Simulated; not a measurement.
# The hydrogen interstitial H_i (8-fold void) in Be2C (Fm-3m) at charge 0

How does the lattice of Be2C (Fm-3m) respond to H_i (8-fold void) at charge 0, and which states lie at the filling edge? The model is a cell of 81 host atoms with 1 H put in.

Method: plane-wave PAW DFT, PBE; relaxation and single points of a defect supercell.

### 1. The starting structure

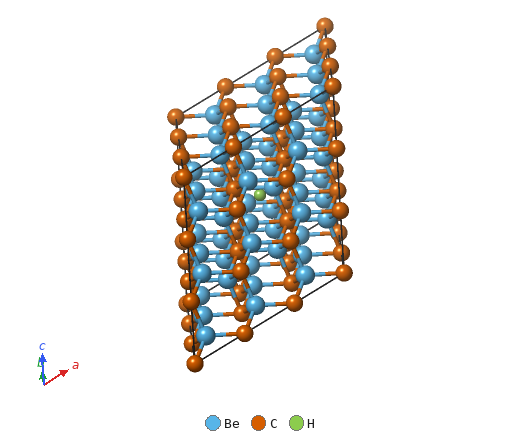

Start, viewed slightly off an axis; beryllium blue, carbon orange, hydrogen green. Some periodic images of atoms are drawn too.

The cell holds 82 atoms: 54 Be, 27 C and 1 H. Its edges and angles: a = 9.182 Å, b = 9.182 Å, c = 9.182 Å, α = 60.0°, β = 60.0°, γ = 60.0°. It derives from Be2C (space group Fm-3m). Nearest the centre at fractional (0.167, 0.833, 0.833): H82 at 0.00 Å, Be22 at 1.87 Å, Be16 at 1.87 Å, Be26 at 1.87 Å, Be53 at 1.87 Å, Be20 at 1.87 Å, Be79 at 1.87 Å, Be25 at 1.87 Å.

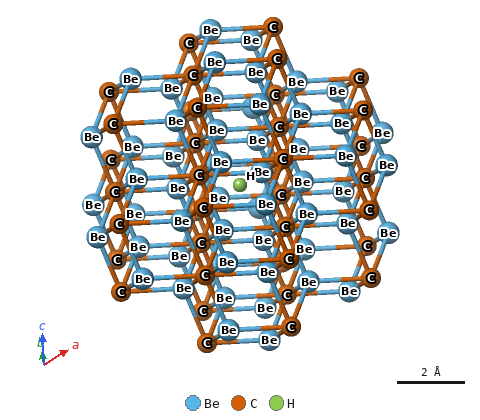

The atoms within 5 Å of the centre.

Coordinates:

```xyz
82
Lattice="0.0000 6.4926 6.4926 6.4926 0.0000 6.4926 6.4926 6.4926 0.0000" Properties=species:S:1:pos:R:3 pbc="T T T"
Be    3.2463    3.2463    3.2463
Be    1.0821    1.0821    1.0821
C     0.0000    0.0000    0.0000
Be    5.4105    5.4105    3.2463
Be    3.2463    3.2463    1.0821
C     2.1642    2.1642    0.0000
Be    7.5747    7.5747    3.2463
Be    5.4105    5.4105    1.0821
C     4.3284    4.3284    0.0000
Be    5.4105    3.2463    5.4105
Be    3.2463    1.0821    3.2463
C     2.1642    0.0000    2.1642
Be    7.5747    5.4105    5.4105
Be    5.4105    3.2463    3.2463
C     4.3284    2.1642    2.1642
Be    9.7389    7.5747    5.4105
Be    7.5747    5.4105    3.2463
C     6.4926    4.3284    2.1642
Be    7.5747    3.2463    7.5747
Be    5.4105    1.0821    5.4105
C     4.3284    0.0000    4.3284
Be    9.7389    5.4105    7.5747
Be    7.5747    3.2463    5.4105
C     6.4926    2.1642    4.3284
Be   11.9031    7.5747    7.5747
Be    9.7389    5.4105    5.4105
C     8.6568    4.3284    4.3284
Be    3.2463    5.4105    5.4105
Be    1.0821    3.2463    3.2463
C     0.0000    2.1642    2.1642
Be    5.4105    7.5747    5.4105
Be    3.2463    5.4105    3.2463
C     2.1642    4.3284    2.1642
Be    7.5747    9.7389    5.4105
Be    5.4105    7.5747    3.2463
C     4.3284    6.4926    2.1642
Be    5.4105    5.4105    7.5747
Be    3.2463    3.2463    5.4105
C     2.1642    2.1642    4.3284
Be    7.5747    7.5747    7.5747
Be    5.4105    5.4105    5.4105
C     4.3284    4.3284    4.3284
Be    9.7389    9.7389    7.5747
Be    7.5747    7.5747    5.4105
C     6.4926    6.4926    4.3284
Be    7.5747    5.4105    9.7389
Be    5.4105    3.2463    7.5747
C     4.3284    2.1642    6.4926
Be    9.7389    7.5747    9.7389
Be    7.5747    5.4105    7.5747
C     6.4926    4.3284    6.4926
Be   11.9031    9.7389    9.7389
Be    9.7389    7.5747    7.5747
C     8.6568    6.4926    6.4926
Be    3.2463    7.5747    7.5747
Be    1.0821    5.4105    5.4105
C     0.0000    4.3284    4.3284
Be    5.4105    9.7389    7.5747
Be    3.2463    7.5747    5.4105
C     2.1642    6.4926    4.3284
Be    7.5747   11.9031    7.5747
Be    5.4105    9.7389    5.4105
C     4.3284    8.6568    4.3284
Be    5.4105    7.5747    9.7389
Be    3.2463    5.4105    7.5747
C     2.1642    4.3284    6.4926
Be    7.5747    9.7389    9.7389
Be    5.4105    7.5747    7.5747
C     4.3284    6.4926    6.4926
Be    9.7389   11.9031    9.7389
Be    7.5747    9.7389    7.5747
C     6.4926    8.6568    6.4926
Be    7.5747    7.5747   11.9031
Be    5.4105    5.4105    9.7389
C     4.3284    4.3284    8.6568
Be    9.7389    9.7389   11.9031
Be    7.5747    7.5747    9.7389
C     6.4926    6.4926    8.6568
Be   11.9031   11.9031   11.9031
Be    9.7389    9.7389    9.7389
C     8.6568    8.6568    8.6568
H    10.8210    6.4926    6.4926
```

The host's dielectric constants go in as inputs: 6.98 for the electrons alone, 14.93 with the ions, computed on the host (DFPT, PBE).

The cell's shortest repeat is 9.2 Å.

Spin is on, and the cell's moment is fixed at 1 μB.

### 2. Relaxing the atoms, PBE

The atoms start from small random displacements, which break the site symmetry. Forces are taken at the zone centre alone. The electron count is odd, so at least one spin is unpaired; this run locks the moment at 1 μB.

Contents of q0_M1.relax/input.yaml:

```yaml
crystal:
  lattice:
    - [0.0, 2.16419706, 2.16419706]
    - [2.16419706, 0.0, 2.16419706]
    - [2.16419706, 2.16419706, 0.0]
  atoms:
    - { symbol: Be, position: [0.75, 0.75, 0.75] }
    - { symbol: Be, position: [0.25, 0.25, 0.25] }
    - { symbol: C, position: [0.0, 0.0, 0.0] }
  supercell: [3, 3, 3]
  defects:
    - { interstitial: { symbol: H, position: [0.166667, 0.833333, 0.833333] } }
basis:
  ecutwfc: 420
  xc_grid: 2
hamiltonian:
  xc: pbe
kpoints:
  mp_grid: { grid: [1, 1, 1] }
magnetization:
  spin_polarized: true
  initial_magnetization: 1
  spin_locking: { lock_magnetization: hard }
scf:
  occupations: { method: fixed }
  max_iter: 60
output:
  forces: true
  charged_corrections: { epsilon: 6.98, static_epsilon: 14.93 }
relax:
  f_tol: 0.02
  max_steps: 80
  random_displacement: { seed: 8767 }
checkpoint:
  write: "../q0_M1.relax.run"
  compress: false
  write_wavefunctions: true
  write_every: 100000
```

The run is started by

```
$ dft run input.yaml --threads 2 --pin off --max-ram 3768MiB --backend cpu --events-out ev --progress --plain --runs-dir out
```

Numbers of over 12 decimals in the logs are rounded to 6 here.

Log:

```text
[... repeated set-up lines and file paths are left out, and long positions are rounded to six places ...]
Engine: dft, aarch64-unknown-linux-gnu
Pseudopotentials: kind: paw
Pseudopotential: Be, paw, valence charge 2, recommended cutoff 420 eV (normal), Be.paw
Pseudopotential: C, paw, valence charge 4, recommended cutoff 420 eV (normal), C.paw
Pseudopotential: H, paw, valence charge 1, recommended cutoff 420 eV (normal), H.paw
Functional definition: PBE
  parameter kappa = 0.804
  parameter beta = 0.066725
  exchange = pbe_x(kappa = kappa, mu = beta*pi^2/3)
  correlation = pbe_c(beta = beta)
Crystal: 82 atoms, lattice volume = 547.374 Å³
Basis set: ecut = 420 eV, 10777 PW (Γ), exchange–correlation on 128×128×128 points (8 copies of the dense FFT grid, shifted against one another)
Bands: 191, of which v1, the nominal top of the filled ones, is band 109 counted from 1 (108 counted from 0)
Symmetry: 1 space group operations
k-points: 1
Non-local potential: Be, projectors of the file, l = 0: 2, l = 1: 2, l = 2: 1
Non-local potential: C, projectors of the file, l = 0: 2, l = 1: 2, l = 2: 1
Non-local potential: H, projectors of the file, l = 0: 2, l = 1: 1
PAW form: soft (Blöchl's): semilocal exchange-correlation on the pseudo side does not see the compensation charge
PAW one-centre angular grid: Be, 110 points (default); XC on 64 Gauss nodes
PAW one-centre angular grid: C, 110 points (default); XC on 64 Gauss nodes
PAW one-centre angular grid: H, 110 points (default); XC on 64 Gauss nodes
Initial density: superposition of atomic densities (chi_scale 0.1, normalization cell, long waves kept (reshape's long-wave potential 0.02 eV rms))
Starting moments: Σ|m| = 1 μB on 82 of 82 sites
Initial wavefunctions: pseudopotential atomic-orbital guess
Functional: x = pbe(κ = 0.804, μ = 0.219515), c = pbe(β = 0.066725)
SCF iter   1: F=—  HF=-11828.667537 eV  |F-HF|=—  |Δ(HF+E_count)|=         —  Δρ=5.55e-2 (↑5.55e-2 ↓5.54e-2)  dr2=8.90e1  dr2_m=1.60e-1  M=1.000 μB ∫|m|=1.001 μB  β_m=0.30  ethr=3.10e-3  ⟨swp⟩=5.0  Hψ=1438  notcnv=0  defer=156
preconditioner: auto → Resta (q_TF=auto, 2.338 Å⁻¹)  ε∞=3.7  [insulator: Δε(μ)=0.586 eV  Ē_g=14.322 eV  n_scr=112 (ndim 8)  ℏωp=23.4 eV  f_vac=0.000  ε∞_Penn≈3.7]
spin=Collinear: Resta preconditioning applied to the charge; magnetization (m = ρ↑ − ρ↓) channel mixes plain (no charge-response kernel on spin).
SCF iter   2: F=—  HF=-11809.256322 eV  |F-HF|=—  |Δ(HF+E_count)|=    1.94e1  Δρ=3.09e-2 (↑3.09e-2 ↓3.08e-2)  dr2=2.80e1  dr2_m=7.54e-2  M=1.000 μB ∫|m|=1.012 μB  β_m=0.48  ethr=3.10e-3  ⟨swp⟩=2.0  Hψ=626  notcnv=0  defer=152
SCF iter   3: F=—  HF=-11801.056389 eV  |F-HF|=—  |Δ(HF+E_count)|=    8.20e0  Δρ=1.02e-2 (↑8.63e-3 ↓1.02e-2)  dr2=1.73e0  dr2_m=2.42e-2  M=1.000 μB ∫|m|=1.067 μB  β_m=0.74  ethr=3.10e-3  ⟨swp⟩=2.0  Hψ=460  notcnv=0  defer=152
SCF iter   4: F=—  HF=-11801.275137 eV  |F-HF|=—  |Δ(HF+E_count)|=   2.19e-1  Δρ=1.00e-2 (↑3.40e-3 ↓1.00e-2)  dr2=2.15e0  dr2_m=6.67e-2  M=1.000 μB ∫|m|=1.091 μB  β_m=0.57  ethr=7.97e-4  ⟨swp⟩=2.5  Hψ=517  notcnv=0  defer=159
SCF iter   5: F=—  HF=-11800.952982 eV  |F-HF|=—  |Δ(HF+E_count)|=   3.22e-1  Δρ=6.12e-3 (↑1.06e-3 ↓6.12e-3)  dr2=5.07e-1  dr2_m=3.70e-2  M=1.000 μB ∫|m|=1.097 μB  β_m=0.65  ethr=7.97e-4  ⟨swp⟩=3.0  Hψ=479  notcnv=0  defer=154
SCF iter   6: F=—  HF=-11800.899225 eV  |F-HF|=—  |Δ(HF+E_count)|=   5.38e-2  Δρ=1.94e-3 (↑4.47e-4 ↓1.94e-3)  dr2=3.60e-2  dr2_m=5.38e-3  M=1.000 μB ∫|m|=1.106 μB  β_m=0.83  ethr=2.34e-4  ⟨swp⟩=2.5  Hψ=343  notcnv=0  defer=161
SCF iter   7: F=—  HF=-11800.903151 eV  |F-HF|=—  |Δ(HF+E_count)|=   3.93e-3  Δρ=7.38e-4 (↑2.28e-4 ↓7.38e-4)  dr2=4.47e-3  dr2_m=8.03e-4  M=1.000 μB ∫|m|=1.118 μB  β_m=0.78  ethr=1.66e-5  ⟨swp⟩=3.0  Hψ=509  notcnv=0  defer=161
SCF iter   8: F=—  HF=-11800.903943 eV  |F-HF|=—  |Δ(HF+E_count)|=   7.92e-4  Δρ=3.55e-4 (↑8.32e-5 ↓3.55e-4)  dr2=9.36e-4  dr2_m=2.05e-4  M=1.000 μB ∫|m|=1.121 μB  β_m=0.82  ethr=2.06e-6  ⟨swp⟩=2.5  Hψ=498  notcnv=0  defer=161
SCF iter   9: F=—  HF=-11800.904102 eV  |F-HF|=—  |Δ(HF+E_count)|=   1.59e-4  Δρ=2.22e-4 (↑3.13e-5 ↓2.22e-4)  dr2=4.02e-4  dr2_m=7.45e-5  M=1.000 μB ∫|m|=1.121 μB  β_m=0.91  ethr=4.32e-7  ⟨swp⟩=2.5  Hψ=444  notcnv=0  defer=161
SCF iter  10: F=—  HF=-11800.904153 eV  |F-HF|=—  |Δ(HF+E_count)|=   5.07e-5  Δρ=1.92e-5 (↑1.56e-5 ↓1.92e-5)  dr2=6.05e-6  dr2_m=5.93e-7  M=1.000 μB ∫|m|=1.121 μB  β_m=0.88  ethr=4.61e-9  ⟨swp⟩=3.0  Hψ=1155  notcnv=0
SCF iter  11: F=—  HF=-11800.904153 eV  |F-HF|=—  |Δ(HF+E_count)|=   1.85e-7  Δρ=1.01e-5 (↑3.89e-6 ↓1.01e-5)  dr2=8.45e-7  dr2_m=1.58e-7  M=1.000 μB ∫|m|=1.120 μB  β_m=0.86  ethr=2.79e-9  ⟨swp⟩=3.5  Hψ=771  notcnv=0
SCF iter  12: F=-11800.904153 eV  HF=-11800.904153 eV  |F-HF|=6.33e-8  |Δ(HF+E_count)|=   1.69e-7  Δρ=3.18e-6 (↑1.38e-6 ↓3.18e-6)  dr2=1.16e-7  dr2_m=1.45e-8  M=1.000 μB ∫|m|=1.120 μB  ethr=3.89e-10  ⟨swp⟩=3.5  Hψ=691  notcnv=0
SCF 1 converged in 12 iterations: F = -11800.904153 eV  dr2 = 1.16e-7
  greatest PAW one-centre occupation: 0.625 electrons in one spin orbital (limit 2), on the C atom at site 35 (counted from 0), in its partial waves of l = 0
relax step   1: F+E_penalty+E_count = -11800.90415336 eV  Δ(F+E_penalty+E_count) = +0.000e0 eV  max|allowed force component| = 2.523e0 eV/Å  Δτ_max = 0.0000 Å  (12 SCF iters, dr2 threshold 1.00e-5 eV, accepted)
[... the SCF cycles and remarks between the steps are left out from here to the last step ...]
relax step   2: F+E_penalty+E_count = -11803.96341901 eV  Δ(F+E_penalty+E_count) = -3.059e0 eV  max|allowed force component| = 1.544e0 eV/Å  Δτ_max = 0.0748 Å  (9 SCF iters, dr2 threshold 1.00e-4 eV, accepted)
relax step   3: F+E_penalty+E_count = -11805.36442214 eV  Δ(F+E_penalty+E_count) = -1.401e0 eV  max|allowed force component| = 2.990e-1 eV/Å  Δτ_max = 0.1320 Å  (9 SCF iters, dr2 threshold 1.00e-4 eV, accepted)
relax step   4: F+E_penalty+E_count = -11805.45044614 eV  Δ(F+E_penalty+E_count) = -8.602e-2 eV  max|allowed force component| = 3.688e-1 eV/Å  Δτ_max = 0.0278 Å  (9 SCF iters, dr2 threshold 5.59e-6 eV, accepted)
relax step   5: F+E_penalty+E_count = -11804.01146516 eV  Δ(F+E_penalty+E_count) = +1.439e0 eV  max|allowed force component| = 2.501e0 eV/Å  Δτ_max = 0.1659 Å  (7 SCF iters, dr2 threshold 8.50e-6 eV, rejected (line search))
relax step   6: F+E_penalty+E_count = -11805.50460071 eV  Δ(F+E_penalty+E_count) = -5.415e-2 eV  max|allowed force component| = 1.612e-1 eV/Å  Δτ_max = 0.0268 Å  (9 SCF iters, accepted)
relax step   7: F+E_penalty+E_count = -11805.51363993 eV  Δ(F+E_penalty+E_count) = -9.039e-3 eV  max|allowed force component| = 8.444e-2 eV/Å  Δτ_max = 0.0163 Å  (6 SCF iters, dr2 threshold 4.97e-6 eV, accepted)
relax step   8: F+E_penalty+E_count = -11805.51182985 eV  Δ(F+E_penalty+E_count) = +1.810e-3 eV  max|allowed force component| = 8.915e-2 eV/Å  Δτ_max = 0.0155 Å  (7 SCF iters, dr2 threshold 1.36e-6 eV, rejected (line search))
relax step   9: F+E_penalty+E_count = -11805.51650003 eV  Δ(F+E_penalty+E_count) = -2.860e-3 eV  max|allowed force component| = 1.336e-2 eV/Å  Δτ_max = 0.0071 Å  (7 SCF iters, accepted)
SCF iter   1: F=—  HF=-11805.516320 eV  |F-HF|=—  |Δ(HF+E_count)|=         —  Δρ=7.71e-5 (↑7.34e-5 ↓7.71e-5)  dr2=2.53e-4  dr2_m=7.26e-7  M=1.000 μB ∫|m|=1.175 μB  β_m=0.30  ethr=8.51e-7  ⟨swp⟩=4.0  Hψ=714  notcnv=0  defer=158
SCF iter   2: F=—  HF=-11805.516272 eV  |F-HF|=—  |Δ(HF+E_count)|=   4.85e-5  Δρ=5.05e-5 (↑4.78e-5 ↓5.05e-5)  dr2=8.80e-5  dr2_m=3.84e-7  M=1.000 μB ∫|m|=1.175 μB  β_m=0.53  ethr=1.17e-7  ⟨swp⟩=1.0  Hψ=398  notcnv=0  defer=154
SCF iter   3: F=—  HF=-11805.516656 eV  |F-HF|=—  |Δ(HF+E_count)|=   3.84e-4  Δρ=9.98e-6 (↑8.58e-6 ↓9.98e-6)  dr2=1.67e-6  dr2_m=3.99e-8  M=1.000 μB ∫|m|=1.175 μB  β_m=0.69  ethr=4.05e-8  ⟨swp⟩=2.0  Hψ=391  notcnv=0  defer=154
iter 4 did not close the SCF: its close was put off for a magnetic moment that had not settled (scf_convergence_deferred on its scf_iter line)
SCF iter   4: F=-11805.516656 eV  HF=-11805.516656 eV  |F-HF|=3.06e-8  |Δ(HF+E_count)|=   3.43e-7  Δρ=2.24e-6 (↑1.99e-6 ↓2.24e-6)  dr2=8.41e-8  dr2_m=3.60e-9  M=1.000 μB ∫|m|=1.175 μB  β_m=0.71  ethr=4.61e-11  ⟨swp⟩=2.0  Hψ=1045  notcnv=0
iter 5 did not close the SCF: its close was put off for a magnetic moment that had not settled (scf_convergence_deferred on its scf_iter line)
SCF iter   5: F=-11805.516656 eV  HF=-11805.516656 eV  |F-HF|=3.98e-10  |Δ(HF+E_count)|=   5.90e-9  Δρ=6.79e-7 (↑5.05e-7 ↓6.79e-7)  dr2=4.50e-9  dr2_m=5.32e-10  M=1.000 μB ∫|m|=1.175 μB  β_m=0.83  ethr=3.88e-11  ⟨swp⟩=2.0  Hψ=808  notcnv=0
SCF iter   6: F=-11805.516656 eV  HF=-11805.516656 eV  |F-HF|=4.55e-11  |Δ(HF+E_count)|=   1.39e-9  Δρ=2.05e-7 (↑1.47e-7 ↓2.05e-7)  dr2=4.18e-10  dr2_m=5.78e-11  M=1.000 μB ∫|m|=1.175 μB  ethr=2.07e-12  ⟨swp⟩=1.0  Hψ=808  notcnv=0
SCF 10 converged in 6 iterations: F = -11805.516656 eV  dr2 = 4.18e-10
relax step  10: F+E_penalty+E_count = -11805.51665555 eV  Δ(F+E_penalty+E_count) = -1.555e-4 eV  max|allowed force component| = 6.180e-3 eV/Å  Δτ_max = 0.0017 Å  (6 SCF iters, accepted)
NSCF: frozen V_eff on 1 k-points
the band table was solved once a step of the walk had ended and its energy, with any forces and stress, was formed, with the checks that follow a solve (2214 applications of the Hamiltonian). They found nothing against the state; [...]
SCF converged after 6 iterations
Stability checked in part: among states of this total moment the steps that led to this state did not find it unstable. No probe was made; neither looks for a lower state of another moment (fixed_total_moment; see scf.lower_state_search)
Magnetization: 1.0000 μB (109.0000 up, 108.0000 down)
Absolute magnetization: 1.1764 μB (∫|ρ↑−ρ↓|, with the PAW one-centre terms)
Spin contamination: 0.0007 ħ² per cell (⟨S²⟩ above its minimum at these occupations)
Per-site moments (μB) at R_I (Å): [(3.3933970234611554e-5, 0.771161), (0.000185016, 0.763239), (0.023862, 0.759296), [... 79 left out ...]
Free energy (F): -11805.516656 eV
Harris-Foulkes:  -11805.516656 eV  (|F-HF|=4.55e-11)
Internal energy: -11805.516656 eV  (E = F + TS)
E sigma→0 (E₀):  -11805.516656 eV
Fermi energy:    9.702117 (↑ 9.691725, ↓ 9.702117) eV
--- Per-component energies (eV) ---
  E_band       = 714.493152
  E_kinetic    = 3706.662572
  E_local      = -2376.623401  (includes V_loc(G=0)·N_el)
  E_nonlocal   = 945.874637
  E_hartree    = 753.145045
  E_xc         = -2423.278775
  E_vxc        = -2808.787376  (∫ρ·V_xc dr)
  E_paw        = -5898.046962  (= ΣΔE_a)
  E_vpaw       = -258.922231  (= ΣTr[D̂ρ^β])
  E_aug_tail   = -0.001126  (compensation charges beyond the density's cutoff)
  E_ewald      = -6513.248646
  E_smearing   = -0.000000  (= −TS)
  E_closure    = -0.000000  (closes the sum)
  Σ components = -11805.516656   (vs F -11805.516656, Δ=0.00e0)
--- Forces (eV/Å), atoms counted from 1 ---
  atom   1  Be    -0.00057447    -0.00029052     0.00028492
  atom   2  Be     0.00039560     0.00030521     0.00013195
  [... 5 atoms left out ...]
  atom   8  Be    -0.00392455     0.00413993    -0.00352942
  [... 7 atoms left out ...]
  atom  16  Be    -0.00001001    -0.00189849    -0.00005922
  [... 3 atoms left out ...]
  atom  20  Be    -0.00256403    -0.00178229     0.00242220
  [... 1 atom left out ...]
  atom  22  Be    -0.00017824     0.00134292    -0.00096001
  [... 2 atoms left out ...]
  atom  25  Be    -0.00153629    -0.00272435    -0.00157003
  atom  26  Be    -0.00617990    -0.00598570    -0.00543539
  [... 26 atoms left out ...]
  atom  53  Be     0.00063301     0.00006352    -0.00062289
  atom  54  C      0.00174707     0.00183189     0.00407649
  [... 24 atoms left out ...]
  atom  79  Be     0.00375055    -0.00364761    -0.00427095
  [... 2 atoms left out ...]
  atom  82  H      0.00355019     0.00415140     0.00539342
  max |Σ_I F_I| component: 4.01e-6 eV/Å
--- Band table (eV) ---
  k-point 0 ↑: bands = ["-5.4299", "-3.9087", "-3.7311", "-3.7309", [... 183 left out ...] "19.9820", "19.9822", "20.0510", "20.0511"]
  k-point 0 ↓: bands = ["-5.4017", "-3.8805", "-3.6992", "-3.6990", [... 183 left out ...] "19.9963", "20.0041", "20.0756", "20.0797"]
--- Relaxed structure (10 steps of the walk, 8 accepted, 0 SCFs on fresh bases) ---
  F+E_penalty+E_count = -11805.51665555 eV   max|allowed force component| = 6.180e-3 eV/Å
  atoms:
    - { symbol: Be, position: [0.250941, 0.249597, 0.248918] }
    - { symbol: Be, position: [0.084211, 0.083985, 0.083301] }
    [... 5 atoms left out ...]
    - { symbol: Be, position: [0.086560, 0.077844, 0.751686] }
    [... 7 atoms left out ...]
    - { symbol: Be, position: [0.248814, 0.589410, 0.913990] }
    [... 3 atoms left out ...]
    - { symbol: Be, position: [0.086587, 0.752392, 0.077064] }
    [... 1 atom left out ...]
    - { symbol: Be, position: [0.248783, 0.914681, 0.588731] }
    [... 2 atoms left out ...]
    - { symbol: Be, position: [0.248162, 0.914014, 0.913345] }
    - { symbol: Be, position: [0.087452, 0.753218, 0.752566] }
    [... 26 atoms left out ...]
    - { symbol: Be, position: [0.411767, 0.752453, 0.751759] }
    - { symbol: C, position: [0.338495, 0.662773, 0.662109] }
    [... 24 atoms left out ...]
    - { symbol: Be, position: [0.923903, 0.914553, 0.913857] }
    [... 2 atoms left out ...]
    - { symbol: H, position: [0.167452, 0.833344, 0.832774] }
```

Wall time 1.9 min (2 threads of Arm Neoverse V2, shared host); peak memory 0.95 GiB; 3.8 min of CPU time.

Relaxation path:

```csv
step,energy less that of the first step (eV),largest force component (eV/Å)
1,0.0000,2.5229
2,-3.0593,1.5436
3,-4.4603,0.2990
4,-4.5463,0.3688
5,-3.1073,2.5011
6,-4.6004,0.1612
7,-4.6095,0.0844
8,-4.6077,0.0891
9,-4.6123,0.0134
10,-4.6125,0.0062
```

Relaxation steps 5, 8 were tried and not accepted.

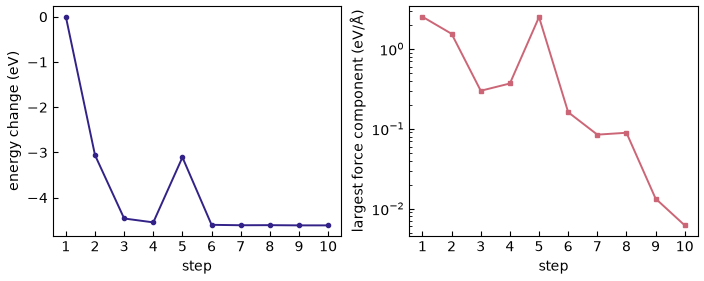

Energy and largest force along the relaxation.

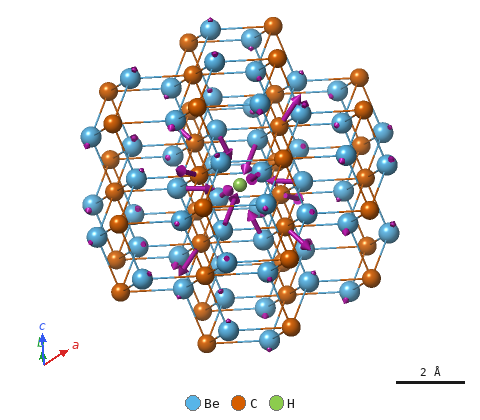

Displacements in the relaxation from the typed sites near the centre, exaggerated, the mean shift taken out; the longest in the cell stands for 0.07 Å.

The atoms that moved most (Å, from the sites as typed, ahead of the random displacement, the mean shift of all atoms taken out):

```csv
atom,dx,dy,dz,length
Be26,0.039,0.040,0.040,0.069
Be25,-0.037,-0.037,-0.037,0.064
C21,0.000,0.000,-0.053,0.053
C9,0.000,-0.053,0.000,0.053
C54,-0.053,0.000,0.000,0.053
C3,0.052,0.000,0.000,0.052
C48,0.000,0.052,0.000,0.052
C36,0.000,0.000,0.052,0.052
```

The largest force component ends at 0.0062 eV/Å, within the tolerance of 0.02 eV/Å. The energy fell by 4.61 eV, counted from the randomly displaced start.

Neighbours of H82 at the end:

```csv
atom,distance (Å)
Be26,1.802
Be25,1.814
Be79,1.826
Be16,1.829
Be22,1.830
Be20,1.831
Be53,1.832
Be8,1.833
```

(Part 1 of 2 ends here.)

[Logs are printed without paths, hosts, clocks, repeated set-up lines and the standing remarks that a program may print on its own settings, such as how far it seeks lower states.]

[Hosts, paths, dates, database ids (printed as entryN), source tags and the programs' standing remarks are cut or masked in the printed files.]

[A defect's name tells the site on which it was built; relaxed atoms can leave that site.]

[For some hosts the program warned that the k-mesh of the response run may be too coarse for force constants and the static dielectric constant; such warnings are not shown here.]
